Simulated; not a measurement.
# Charge state −1 of V_Se in ZnSe (F-43m), part 2 of 2

How does the lattice of ZnSe (F-43m) respond to V_Se at charge −1, and which states lie at the filling edge? The model is a cell of 54 host atoms with 1 Se taken out.

Plane-wave PAW DFT, r2SCAN and PBEsol; relaxation and single points of a defect supercell at fixed charge in a uniform background.

So far: The starting structure; Relaxation, r2SCAN.

## Step 2: Relaxation, r2SCAN (continued)

Level of this step: plane-wave PAW DFT, r2SCAN; relaxation of all atoms of a defect supercell at fixed charge in a uniform background; PAW set soft_1.

Step by step:

| step | energy less that of the first step (eV) | largest force component (eV/Å) |
| --- | --- | --- |
| 1 | 0.0000 | 0.7321 |
| 2 | -0.6702 | 0.4250 |
| 3 | -0.9892 | 0.2582 |
| 4 | -1.0916 | 0.1256 |
| 5 | -1.1196 | 0.0584 |
| 6 | -1.1279 | 0.0335 |
| 7 | -1.1291 | 0.0172 |
| 8 | -1.1298 | 0.0180 |
| 9 | -1.1346 | 0.0788 |
| 10 | -1.1437 | 0.2074 |
| 11 | -1.1742 | 0.2221 |
| 12 | -1.2194 | 0.1512 |
| 13 | -1.2411 | 0.1526 |
| 14 | -1.2557 | 0.0443 |
| 15 | -1.2578 | 0.0227 |
| 16 | -1.2579 | 0.0321 |
| 17 | -1.2589 | 0.0123 |

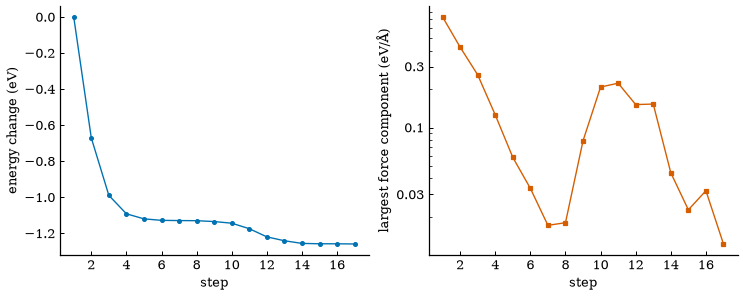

Energy and largest force along the relaxation.

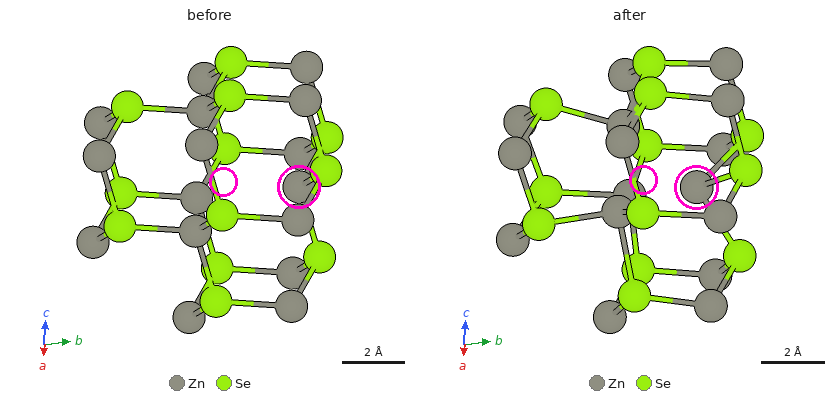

Before and after: the atoms that start within 5 Å of the centre. Zn32, which moves most, is ringed if it is among them. A ring with no atom in it marks the empty centre.

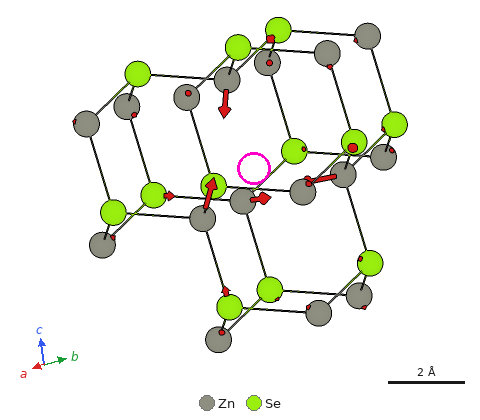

Displacements in the relaxation from the typed sites near the centre, exaggerated, the mean shift taken out; the longest in the cell stands for 0.87 Å. A ring marks the centre wherever it is empty.

The atoms that moved most (Å, from the sites as typed, ahead of the random displacement, the mean shift of all atoms taken out):

| atom | dx | dy | dz | length |
| --- | --- | --- | --- | --- |
| Zn32 | -0.617 | 0.073 | -0.611 | 0.871 |
| Zn44 | 0.475 | -0.026 | -0.394 | 0.618 |
| Zn28 | -0.365 | -0.016 | 0.444 | 0.575 |
| Zn27 | 0.325 | -0.076 | 0.328 | 0.468 |
| Se33 | -0.126 | -0.134 | -0.126 | 0.223 |
| Se22 | 0.129 | -0.118 | 0.129 | 0.217 |
| Se12 | -0.124 | 0.109 | 0.130 | 0.210 |
| Se43 | 0.128 | 0.111 | -0.122 | 0.208 |

The largest force component ends at 0.0123 eV/Å, within the tolerance of 0.02 eV/Å. The energy fell by 1.26 eV, counted from the randomly displaced start.

Neighbours of the ideal centre at the end:

| atom | distance (Å) |
| --- | --- |
| Zn32 | 1.762 |
| Zn44 | 1.967 |
| Zn28 | 1.996 |
| Zn27 | 2.148 |
| Se12 | 3.822 |
| Se22 | 3.824 |
| Se33 | 3.831 |
| Se43 | 3.836 |

## Step 3: Levels and charges at this geometry

Defect states can disperse in a cell of this size, so the energy is taken again at a 2×2×2 shifted mesh, on the relaxed structure. This run also reports how far each state near the gap is spread, and the spin density at the nuclei.

The sampling is now a 2×2×2 shifted mesh.

Input file qm1_M1.point/input.yaml:

```yaml
crystal:
  checkpoint: "../qm1_M1.relax.run"
  host: checkpoint
total_charge: -1
basis:
  ecutwfc: 500
  xc_grid: 2
hamiltonian:
  xc: r2scan
  pseudopotentials: { kind: paw, paw: { folder: soft_1 } }
kpoints:
  mp_grid: { grid: [2, 2, 2], shift: [0.5, 0.5, 0.5] }
magnetization:
  spin_polarized: true
  initial_magnetization: 1
  spin_locking: { lock_magnetization: hard }
scf:
  occupations: { method: fermi_dirac, width: 0.01 }
  max_iter: 100
output:
  forces: true
  eigenvalues: true
  charged_corrections:
    epsilon: 7.48
    static_epsilon: 10.54
    defect_position: [0.416667, 0.416667, 0.416667]
  eigenstates: { localisation: true }
  populations: true
  efg: {}
checkpoint:
  read: "../qm1_M1.relax.run"
  write: "../qm1_M1.point.run"
  compress: false
  write_wavefunctions: false
  write_every: 100000
```

Started as:

```console
$ dft run input.yaml --threads 6 --pin off --max-ram 37683MiB --backend cuda --events-out ev --progress --plain --runs-dir out
```

Numbers of over 12 decimals in the logs are rounded to 6 here.

What it wrote:

```text
[...]
crystal.checkpoint: the structure is that of <dir>, a `relax` run, at its step 17: its result, under r2scan at a charge of -1 e; 53 atoms read, 0 with a starting moment; crystal.structure_sha256 for this input is
[...]
concurrent solve slots: 4 of 6 are kept, ahead of what memory takes: no pass of the eigensolver takes more rounds on 4
[...]
GPU FFT provider: cuFFT
GPU libraries: cuBLAS 13.8.2, cuFFT 12.4.0, cuSOLVER 12.3.4
Crystal: 53 atoms, lattice volume = 1227.092 Å³
Basis set: ecut = 500 eV, 30923 PW (Γ), exchange–correlation on 180×180×180 points (8 copies of the dense FFT grid, shifted against one another)
Bands: 446, of which v1, the nominal top of the filled ones, is band 371 counted from 1 (370 counted from 0)
Symmetry: 1 space group operations
[...]
k-points: 4 of 8 (time reversal used)
[...]
Stability of the state it starts from, as read at its close in the collinear treatment: not read, because the mixer in use, unlike msr1, does not test its closes by its own steps (another_mixer); its run was given moments
Starting moments: Σ|m| = 1 μB on 53 of 53 sites; this step starts from the density that it was given
[...]
GPU buffer pool allocated for 729000 grid points (all kernels)
[...]
SCF iter  12: F=-232258.814402 eV  HF=-232258.814402 eV  |F-HF|=1.98e-9  |Δ(HF+E_count)|=   8.67e-8  Δρ=7.77e-7 (↑7.77e-7 ↓7.74e-7)  dr2=1.81e-8  dr2_τ=4.44e-11  dr2_m=3.95e-10  M=1.000 μB ∫|m|=1.147 μB  ethr=7.54e-12  ⟨swp⟩=3.5  Hψ=10065  notcnv=0
SCF 1 converged in 12 iterations: F = -232258.814402 eV  dr2 = 1.81e-8
[...]
this state was not tested for a lower state beside it, because the mixer in use, unlike msr1, does not test its closes by its own steps (another_mixer; see scf.mixing.algorithm and scf.lower_state_search)
SCF converged after 12 iterations
Magnetization: 1.0000 μB (371.0000 up, 370.0000 down)
Absolute magnetization: 1.1672 μB (∫|ρ↑−ρ↓|, with the PAW one-centre terms)
[...]
Per-site moments (μB) at R_I (Å): [(3.42338248436705e-5, 1.010458), (0.00133787, 1.010458), (0.00761251, 1.010940), [... 50 left out ...]
Free energy (F): -232258.814402 eV
[...]
Internal energy: -232258.814402 eV  (E = F + TS)
E sigma→0 (E₀):  -232258.814402 eV
Fermi energy:    7.345971 (↑ 7.746800, ↓ 6.664332) eV
[...]
--- Forces (eV/Å), atoms counted from 1 ---
  atom   1  Zn    -0.02186689    -0.02304282    -0.02119958
  atom   2  Se     0.03561555     0.01779564     0.03996920
  [... 9 atoms left out ...]
  atom  12  Se     0.01528499     0.00906544    -0.00668674
  [... 3 atoms left out ...]
  atom  16  Se    -0.00157260    -0.01492811     0.02554998
  [... 5 atoms left out ...]
  atom  22  Se     0.02075703    -0.00426251     0.02014134
  [... 4 atoms left out ...]
  atom  27  Zn     0.01480073     0.03618571     0.01377507
  atom  28  Zn    -0.11471087    -0.03182494    -0.01881403
  [... 2 atoms left out ...]
  atom  31  Se     0.02589911    -0.01089927    -0.00250634
  atom  32  Zn    -0.00284173    -0.00484011    -0.00250667
  atom  33  Se     0.03007343     0.08365804     0.03370625
  [... 9 atoms left out ...]
  atom  43  Se     0.00205308     0.00772442     0.01251844
  atom  44  Zn    -0.02437209    -0.03577710    -0.10992699
  [... 9 atoms left out ...]
  max |Σ_I F_I| component: 2.51e-4 eV/Å
--- PAW observables at the nuclei: V_zz in 10²¹ V/m², potentials from the cell's mean, atoms counted from 1 ---
  [... 22 lines on atoms farther from the defect left out ...]
  atom  12  Se V_zz =    +5.496445   η = 0.7538   by run symmetry: allowed
            electrostatic potential = -4709.764219 V   contact ρ = 269614.766732 e/Å³   contact ρ_s (e/Å³): all electrons -0.060329, valence -0.055477
  [... 6 lines on atoms farther from the defect left out ...]
  atom  16  Se V_zz =    -6.149761   η = 0.9734   by run symmetry: allowed
[...]
atom  22  Se V_zz =    +5.361530   η = 0.3797   by run symmetry: allowed
[...]
atom  27  Zn V_zz =    +3.185899   η = 0.0269   by run symmetry: allowed
[...]
atom  28  Zn V_zz =    +3.260860   η = 0.1995   by run symmetry: allowed
[...]
atom  31  Se V_zz =    -6.082596   η = 0.9741   by run symmetry: allowed
[...]
atom  32  Zn V_zz =    +4.587143   η = 0.9057   by run symmetry: allowed
[...]
atom  33  Se V_zz =    -5.389959   η = 0.9019   by run symmetry: allowed
[...]
atom  43  Se V_zz =    +5.446048   η = 0.8318   by run symmetry: allowed
[...]
atom  44  Zn V_zz =    +3.586858   η = 0.2974   by run symmetry: allowed
[...]
--- Charged-cell corrections in eV (Makov–Payne, q = -1.000 e, ε = 7.480 of the electrons, 10.540 with the ions) ---
[...]
E_corr1          = +0.259677  (monopole, q²α_M/2εL)
  F Makov-Payne    = n/a  (the rows are of the electrons' constant alone; dft place-levels tells what screens the charge)
[...]
--- Band table (eV; the first three rows and the last of 8) ---
[...]
[... further k-points left out ...]
--- Löwdin populations: 53 sites ---
  site symbol       q [e]    m [muB]
     0     Zn     10.7123     0.0000
     1     Se     17.1160     0.0030
  [... 9 atoms left out ...]
    11     Se     17.1143     0.0008
  [... 3 atoms left out ...]
    15     Se     17.1187     0.0278
  [... 5 atoms left out ...]
    21     Se     17.1138     0.0015
  [... 4 atoms left out ...]
    26     Zn     10.9912     0.1237
    27     Zn     11.0214     0.1278
  [... 2 atoms left out ...]
    30     Se     17.1191     0.0281
    31     Zn     11.1242     0.0946
    32     Se     17.1076    -0.0008
  [... 9 atoms left out ...]
    42     Se     17.1141     0.0004
    43     Zn     11.0370     0.1289
  [... 9 atoms left out ...]
  spilling = 0.007124 (of n_electrons = 741.000000)
```

The job ended after 29 s (1 × NVIDIA H100 80GB HBM3 with 6 threads of AMD EPYC 7R13 (Zen 3), shared host; peak memory 3.7 GiB; 2.2 min of CPU time).

The column dr2 measures how far the density is from self-consistency, as an energy; F and HF (Harris–Foulkes) agree once it is small.

Under r2SCAN at a 2×2×2 shifted mesh the largest force component on this structure is 0.11 eV/Å, so it isn't at rest in these settings.

States next to the filling edge at the first k-point, on the run's own zero (eigenstates.tsv). The participation number counts the atoms that a state is spread over, of 53; bands count from 0.

| spin | band | energy (eV) | occupation | participation | largest share on | share |
| --- | --- | --- | --- | --- | --- | --- |
| down | 364 | 5.403 | 1.00 | 29.6 | Se43 | 0.07 |
| down | 365 | 5.535 | 1.00 | 38.2 | Se22 | 0.05 |
| down | 366 | 5.537 | 1.00 | 36.2 | Se53 | 0.05 |
| down | 367 | 5.556 | 1.00 | 35.5 | Se33 | 0.08 |
| down | 368 | 5.880 | 1.00 | 36.2 | Se41 | 0.04 |
| down | 369 | 5.884 | 1.00 | 35.8 | Se49 | 0.05 |
| down | 370 | 7.837 | 0.00 | 11.3 | Zn27 | 0.19 |
| down | 371 | 8.579 | 0.00 | 47.3 | Zn32 | 0.05 |
| down | 372 | 8.933 | 0.00 | 16.9 | Zn32 | 0.17 |
| down | 373 | 9.103 | 0.00 | 10.3 | Zn44 | 0.20 |
| down | 374 | 9.179 | 0.00 | 49.1 | Zn25 | 0.03 |
| up | 365 | 5.476 | 1.00 | 40.6 | Se33 | 0.05 |
| up | 366 | 5.523 | 1.00 | 34.6 | Se53 | 0.05 |
| up | 367 | 5.537 | 1.00 | 34.0 | Se33 | 0.07 |
| up | 368 | 5.867 | 1.00 | 35.9 | Se41 | 0.04 |
| up | 369 | 5.875 | 1.00 | 35.5 | Se49 | 0.05 |
| up | 370 | 7.252 | 1.00 | 11.3 | Zn27 | 0.17 |
| up | 371 | 8.526 | 0.00 | 44.3 | Zn32 | 0.06 |
| up | 372 | 8.873 | 0.00 | 19.0 | Zn32 | 0.15 |
| up | 373 | 9.018 | 0.00 | 9.7 | Zn44 | 0.21 |
| up | 374 | 9.166 | 0.00 | 49.1 | Zn25 | 0.03 |
| up | 375 | 9.368 | 0.00 | 23.0 | Zn28 | 0.10 |

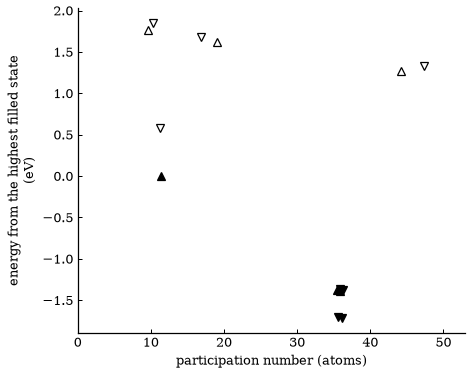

States next to the filling edge at the first k-point: energy against spread. Filled marks are occupied, open marks empty; triangles up and down are the spins.

Under r2SCAN at the first k-point of a 2×2×2 shifted mesh, the highest filled state is spin up, spread over 11 of 53 atoms, and the lowest empty one, 0.58 eV above it, is spin down, spread over 11 of 53 atoms.

Valence electrons by atom (Löwdin), nearest atoms first, with the excess over far atoms of the same element, which can also hold differences between inequivalent host sites (the log counts sites from 0):

| atom | distance from the centre (Å) | electrons | excess |
| --- | --- | --- | --- |
| Zn32 | 1.76 | 11.124 | 0.407 |
| Zn44 | 1.97 | 11.037 | 0.320 |
| Zn28 | 2.00 | 11.021 | 0.305 |
| Zn27 | 2.15 | 10.991 | 0.274 |
| Se12 | 3.82 | 17.114 | -0.004 |
| Se22 | 3.82 | 17.114 | -0.004 |
| Se33 | 3.83 | 17.108 | -0.011 |
| Se43 | 3.84 | 17.114 | -0.004 |

The largest moments in the atoms' spheres: Zn27 0.07, Zn32 0.07, Zn44 0.07, Zn28 0.06, Se26 0.03, Se29 0.03 μB.

Isotropic hyperfine couplings from the contact spin densities (Fermi contact term with core polarisation, no dipolar part), the largest:

| atom | isotope | distance from the centre (Å) | contact spin density (e/Å³) | A (MHz) |
| --- | --- | --- | --- | --- |
| Zn44 | 67Zn | 1.97 | 6.38 | 265.0 |
| Zn28 | 67Zn | 2.00 | 6.21 | 258.0 |
| Zn27 | 67Zn | 2.15 | 6.19 | 257.2 |
| Zn32 | 67Zn | 1.76 | 5.71 | 237.2 |
| Se26 | 77Se | 4.06 | 1.06 | 134.6 |
| Se10 | 77Se | 4.05 | 1.06 | 134.1 |
| Se29 | 77Se | 4.00 | 1.03 | 131.0 |
| Se45 | 77Se | 3.99 | 1.03 | 130.9 |
| Se16 | 77Se | 3.94 | 0.888 | 112.7 |
| Se31 | 77Se | 3.95 | 0.887 | 112.5 |

## Step 4: Levels and charges at this geometry, PBEsol

PBEsol on the same structure is run to see how far the result rests on the functional, though not on the errors that semilocal functionals share. This run also reports how far each state near the gap is spread, and the spin density at the nuclei.

qm1_M1.pbesol/input.yaml, as its differences from qm1_M1.point/input.yaml of step 3:

```diff
@@ -5,7 +5,7 @@
 basis:
-  ecutwfc: 500
+  ecutwfc: 420
   xc_grid: 2
 hamiltonian:
-  xc: r2scan
-  pseudopotentials: { kind: paw, paw: { folder: soft_1 } }
+  xc: pbesol
+  pseudopotentials: { kind: paw, paw: { folder: soft_1 }, xc_functional: pbe }
 kpoints:
@@ -30,4 +30,3 @@
 checkpoint:
-  read: "../qm1_M1.relax.run"
-  write: "../qm1_M1.point.run"
+  write: "../qm1_M1.pbesol.run"
   compress: false
```

What it wrote:

```text
[...]
GPU FFT provider: cuFFT
GPU libraries: cuBLAS 13.8.2, cuFFT 12.4.0, cuSOLVER 12.3.4
Crystal: 53 atoms, lattice volume = 1227.092 Å³
Basis set: ecut = 420 eV, 23973 PW (Γ), exchange–correlation on 162×162×162 points (8 copies of the dense FFT grid, shifted against one another)
Bands: 446, of which v1, the nominal top of the filled ones, is band 371 counted from 1 (370 counted from 0)
Symmetry: 1 space group operations
[...]
k-points: 4 of 8 (time reversal used)
[...]
Starting moments: Σ|m| = 1 μB on 53 of 53 sites
[...]
GPU buffer pool allocated for 531441 grid points (all kernels)
[...]
SCF iter   1: F=—  HF=-229649.096279 eV  |F-HF|=—  |Δ(HF+E_count)|=         —  Δρ=2.88e-2 (↑2.81e-2 ↓2.88e-2)  dr2=3.40e1  dr2_m=4.41e-2  M=1.000 μB ∫|m|=1.008 μB  β_m=0.30  ethr=3.10e-3  ⟨swp⟩=5.2  Hψ=13376  notcnv=0  defer=284
[...]
atom  44  Zn V_zz =    +3.200572   η = 0.1970   by run symmetry: allowed
[...]
E_corr1          = +0.259677  (monopole, q²α_M/2εL)
[...]
--- Band table (eV; the first three rows and the last of 8) ---
[...]
[... further k-points left out ...]
--- Löwdin populations: 53 sites ---
  site symbol       q [e]    m [muB]
     0     Zn     10.7536     0.0001
     1     Se     17.0592     0.0044
  [... 9 atoms left out ...]
    11     Se     17.0540     0.0030
  [... 3 atoms left out ...]
    15     Se     17.0576     0.0291
  [... 5 atoms left out ...]
    21     Se     17.0540     0.0027
  [... 4 atoms left out ...]
    26     Zn     11.0305     0.1081
    27     Zn     11.0634     0.1177
  [... 2 atoms left out ...]
    30     Se     17.0580     0.0295
    31     Zn     11.1625     0.0957
    32     Se     17.0470     0.0016
  [... 9 atoms left out ...]
    42     Se     17.0538     0.0027
    43     Zn     11.0791     0.1199
  [... 9 atoms left out ...]
  spilling = 0.007647 (of n_electrons = 741.000000)
[key lines of the parts left out:]
SCF converged after 13 iterations
Magnetization: 1.0000 μB (371.0000 up, 370.0000 down)
Free energy (F): -229638.602666 eV
Fermi energy:    7.242786 (↑ 7.646278, ↓ 6.616998) eV
```

The job ended after 21 s (1 × NVIDIA H100 80GB HBM3 with 6 threads; peak memory 3.1 GiB; 97 s of CPU time).

Under PBEsol at a 2×2×2 shifted mesh the largest force component on this structure is 0.10 eV/Å.

The largest moments in the atoms' spheres: Zn32 0.06, Zn44 0.06, Zn27 0.06, Zn28 0.06, Se29 0.03, Se45 0.03 μB.

Isotropic hyperfine couplings from the contact spin densities (Fermi contact term with core polarisation, no dipolar part), the largest:

| atom | isotope | distance from the centre (Å) | contact spin density (e/Å³) | A (MHz) |
| --- | --- | --- | --- | --- |
| Zn44 | 67Zn | 1.97 | 5.86 | 243.2 |
| Zn28 | 67Zn | 2.00 | 5.66 | 234.9 |
| Zn32 | 67Zn | 1.76 | 5.52 | 229.4 |
| Zn27 | 67Zn | 2.15 | 5.42 | 224.9 |
| Se26 | 77Se | 4.06 | 0.998 | 126.6 |

From the caveats of place-levels on the r2SCAN run of this state at a 2×2×2 shifted mesh, each cut to its opening words:

- charge −1 (1 μB): flagged: stability check not made

## Step 5: Outcome

- charge: −1
- total moment: 1.00 μB, locked in the input
- energy gained in the first finished relaxation of this state as set up: 1.26 eV, from the randomly displaced start
- largest displacement from the ideal sites (r2SCAN): 0.87 Å
- atoms nearest to the centre (r2SCAN): Zn 1.76, Zn 1.97, Zn 2.00, Zn 2.15, Se 3.82, Se 3.82, Se 3.83, Se 3.84 Å
- highest filled state at the first k-point (r2SCAN, 2×2×2 shifted mesh): spin up, spread over 11 of 53 atoms
- lowest empty state at the first k-point (r2SCAN, 2×2×2 shifted mesh): 0.58 eV above it, spin down, spread over 11 of 53 atoms
- largest contact hyperfine coupling (r2SCAN, 2×2×2 shifted mesh): 265 MHz (67Zn, Zn44)
- states at the filling edge (PBEsol, 2×2×2 shifted mesh): highest filled above lowest empty

In words: At charge −1 the cell relaxes by 1.26 eV from its start (a figure that depends in part on that start) in its first finished relaxation; after the last one (r2SCAN) atoms stand up to 0.87 Å from the ideal sites; at the first k-point (r2SCAN, 2×2×2 shifted mesh) the highest filled state is spread over 11 of 53 atoms and the lowest empty one lies 0.58 eV above it. place-levels (r2SCAN) holds charge −1 at 1 μB, and puts (0/−1) at 2.02 eV above the valence top, with a gap of 1.86 eV. The energy fell by 1.259 eV from the randomly displaced start; against the sites as typed, Zn32 ends farthest off, by 0.87 Å, once the mean shift is taken out. Under r2SCAN at a 2×2×2 shifted mesh the largest force component on this structure is 0.11 eV/Å, so it isn't at rest in these settings. Against a neutral run at the same places, place-levels reads the difference in charge as narrow (1.23 Å where it is widest against the cell, wide from 1.70 Å); the carrier so read can be that of either run. Under PBEsol at a 2×2×2 shifted mesh, the highest filled level lies above the lowest empty one, over k-points or spin channels, under a smearing of 0.01 eV. Limits (r2SCAN results): r2SCAN makes the gap too small and tends to spread out bound carriers; force components of up to 0.11 eV/Å remain in a run at the final settings.

[Logs are printed without paths, hosts, clocks, repeated set-up lines and the standing remarks that a program may print on its own settings, such as how far it seeks lower states.]

[Hosts, paths, dates, database ids (printed as entryN), source tags and the programs' standing remarks are cut or masked in the printed files.]

[A defect's name tells the site on which it was built; relaxed atoms can leave that site.]

[For some hosts the program warned that the k-mesh of the response run may be too coarse for force constants and the static dielectric constant; such warnings are not shown here.]
